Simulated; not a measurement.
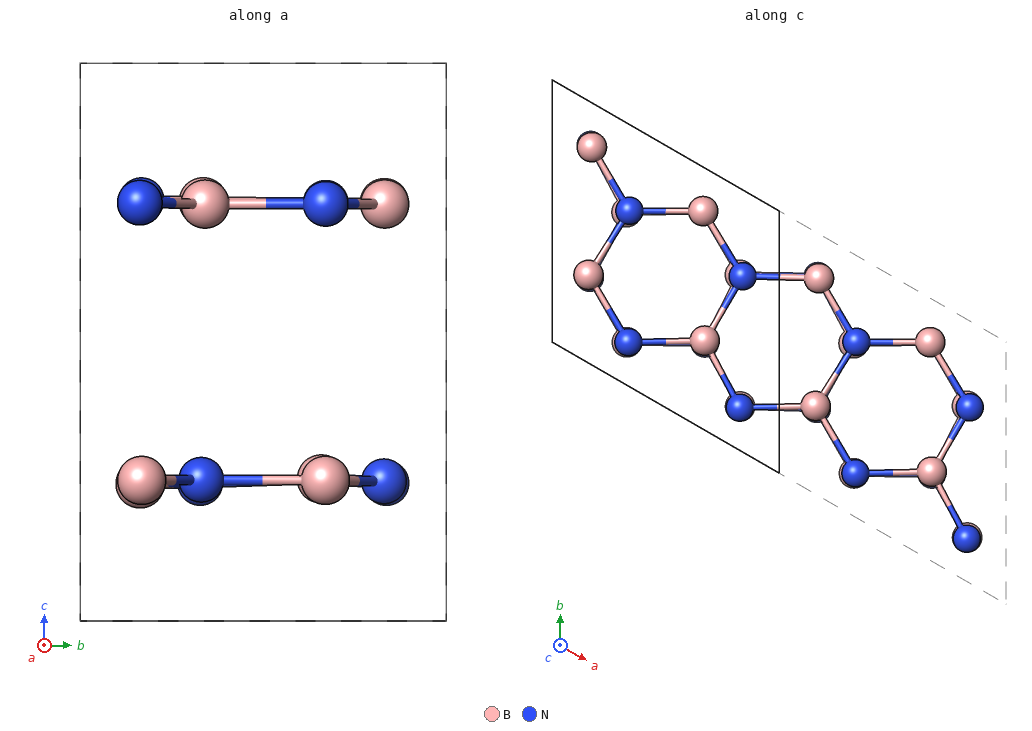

Crystal structure, ball-and-stick style, seen along the a axis and along the c axis. Solid lines give the simulation cell, repeated here 2×1×1 times.

Input
```yaml
crystal:
  lattice:
    - [2.5064381059, -4.3412781454, 0.0]
    - [2.5064381058, 4.3412781454, 0.0]
    - [0.0, 0.0, 6.6168468515]
  atoms:
    - { symbol: B, position: [0.3295089363, 0.1637736318, 0.2457878591] }
    - { symbol: B, position: [0.8278634857, 0.1682284434, 0.251982867] }
    - { symbol: B, position: [0.3278640163, 0.6591547972, 0.254587544] }
    - { symbol: B, position: [0.8270608461, 0.6700217511, 0.2520879555] }
    - { symbol: B, position: [0.6719471639, 0.3413859927, 0.7473300014] }
    - { symbol: B, position: [0.1605436793, 0.3364558831, 0.7514054136] }
    - { symbol: B, position: [0.6652956743, 0.8320577222, 0.7474520249] }
    - { symbol: B, position: [0.1752215793, 0.831013943, 0.7497710105] }
    - { symbol: "N", position: [0.3358918077, 0.1675427233, 0.7542285606] }
    - { symbol: "N", position: [0.8265416917, 0.163073201, 0.7498657944] }
    - { symbol: "N", position: [0.3401726695, 0.6709315505, 0.7495415395] }
    - { symbol: "N", position: [0.8392945133, 0.670770239, 0.7477342265] }
    - { symbol: "N", position: [0.6726313696, 0.3308258237, 0.2531562522] }
    - { symbol: "N", position: [0.1659533465, 0.3279906793, 0.2474027718] }
    - { symbol: "N", position: [0.6641479406, 0.8300082849, 0.2503900849] }
    - { symbol: "N", position: [0.1700612798, 0.8367653339, 0.2472760941] }
basis:
  ecutwfc: 420
kpoints:
  mp_grid: { grid: [6, 6, 4] }
hamiltonian:
  xc: pbe
  dispersion: d3bj
scf:
  occupations: { method: gaussian, width: 0.05 }
output:
  forces: true
  stress: true
  eigenvalues: true
```
Run as:
```sh
dft run input.yaml --threads 2 --pin off --max-ram 5120MiB --backend cpu --events-out ev --progress --plain --runs-dir out
```

The numbers come from DFT PBE+D3(BJ), scalar-relativistic, plane waves, PAW, using E_cut = 420 eV, Brillouin-zone sampling on a 6×6×4 mesh, Gaussian smearing of 0.05 eV, no spin polarisation.

### What is the electronic character?

An insulator at this level, with a gap of 4.16 eV on the k-mesh (the true edges may lie between mesh points, so the gap can be somewhat smaller).

### Under what pressure is the structure?

The computed pressure is 0.6 GPa (compressed: it would expand). The stress isn't hydrostatic: its largest component is 2.7 GPa.

It goes back to a structure as deposited in the Crystallography Open Database. The cell was then strained or its atoms displaced on purpose. A calculation with the program used it as input.

At this level of theory the run's own cell isn't at rest (forces up to 3.3 eV/Å), so its distances can differ from those at equilibrium, the more so the softer the solid.

Timing: the PBE+D3(BJ) single point behind this (16 atoms in its input) took 12 s of wall time on 2 threads of Intel Xeon Platinum 8488C (Sapphire Rapids), with a peak memory of 0.69 GiB. The host was shared with other jobs. The program was a development build.
